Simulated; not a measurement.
## LaN: an electron-density study

Space group P4/nmm. The cell comes from a database of computed structures, not from a measurement.

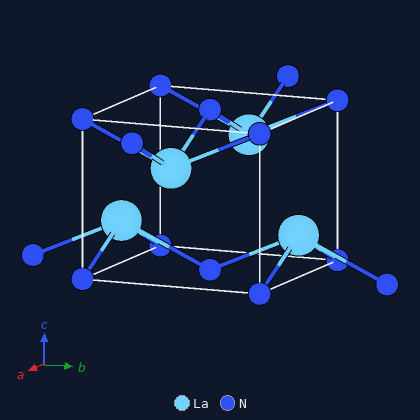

The conventional cell.

```
La N
1.0
     4.45848    0.00000    0.00000
     0.00000    4.45848    0.00000
     0.00000    0.00000    3.75611
La N
2 2
Direct
  0.50000 0.00000 0.26149
  0.00000 0.50000 0.73851
  0.50000 0.50000 0.00000
  0.00000 0.00000 0.00000
```

All numbers below come from DFT PBE, scalar-relativistic, plane waves, PAW.

Core electrons are frozen (PAW), so the maps are meaningful between the atoms, not at the nuclei.

### 1. Bonding charge

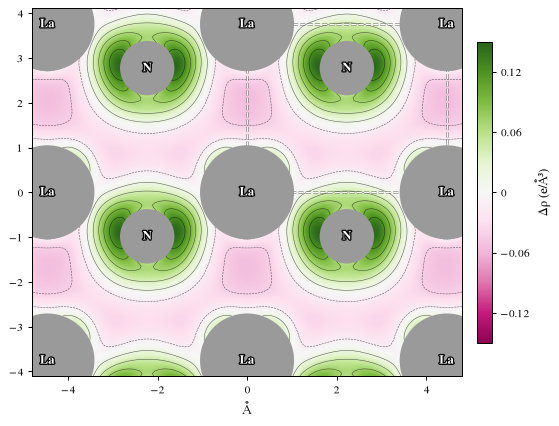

Deformation density (self-consistent density less superposed neutral spherical atoms): a map on the (010) plane of the conventional cell, with grey discs over the atomic cores. Cores are masked to 1.0 Å (La) and 0.6 Å (N).

Q: Read the map: where is density gained and where lost?

A: La–N (2.44 Å): Δρ is +0.04 e/Å³ at the midpoint (close to a masked core, so read it with care). Over the whole cell, outside the masked cores, the largest gain lies at the edge of the masked core of N, and the largest loss, 0.05 e/Å³, lies 1.7 Å from a lanthanum nucleus and 2.4 Å from a nitrogen one. The rearranged charge, half the integral of |Δρ|, is about 0.32 e an atom. Bader charges: La +1.64 and N −1.64 e.

### 2. States by energy

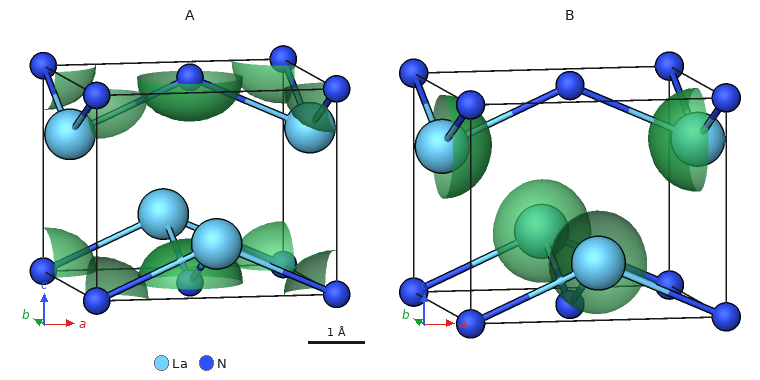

LaN: densities of the states in two energy windows, as isosurfaces (each at a level of its own) in the conventional cell.

Q: The windows, about the valence-band maximum, are −16.9 to −14.3 eV and −2.1 to −1.1 eV. Which panel shows which?

A: Panel A: −2.1 to −1.1 eV, the middle third of the upper valence band, mainly N 2p (65 %) and La 5d (25 %).
Panel B: −16.9 to −14.3 eV, a separate group of bands (semicore or deep states), mainly La 5p (85 %).
The characters are Löwdin shares on a minimal set of atomic orbitals.

### 3. Change of volume

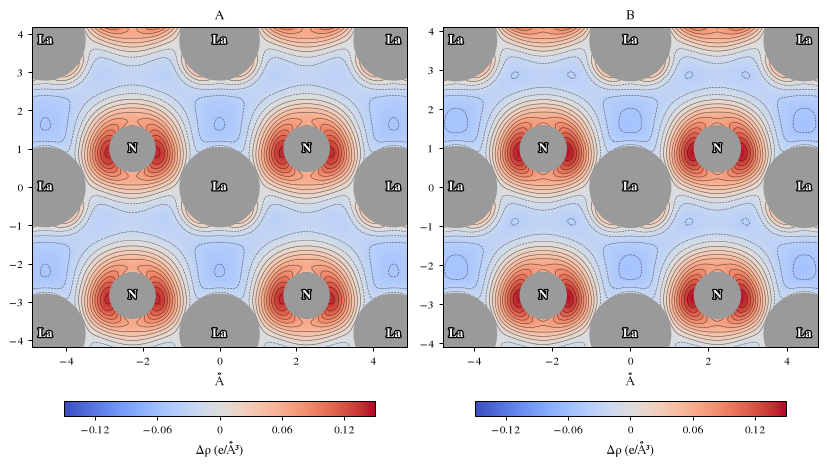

LaN: deformation density on the (100) plane of the conventional cell at two volumes, with the same fractional coordinates and one colour scale. Grey discs cover the cores. Panel A has 106 % of the volume of panel B.

Q: How do bonds, bonding charge and pressure respond to this change of volume?

A: The pressure is 0.0 GPa in B and −5.7 GPa in A.
- Bader charges in B: La +1.64 and N −1.64 e; in A: La +1.66 and N −1.66 e.
- The rearranged charge is 0.32 e an atom in B and 0.33 e in A.
- The scaled cell isn't relaxed: forces reach 0.6 eV/Å.

### 4. Putting it together

Charge passes from La (Pauling electronegativity 1.10) to N (3.04), the direction that the scale predicts; the Bader charges fall short of whole formal charges, as they usually do. The two pressures give a mean stiffness −ΔP/Δln V of about 96 GPa over this range, with the atoms held at their fractional positions.

Run times: 3 timed runs behind this (inputs of 4 atoms) took 13 to 40 s of wall time each, on one thread of Arm Neoverse N1. Launch command: `dft run input.yaml --threads 1 --pin off --max-ram 2560MiB --backend cpu --events-out ev --progress --plain --runs-dir out`. The hosts were shared, so the times are rough. The program was a development build.
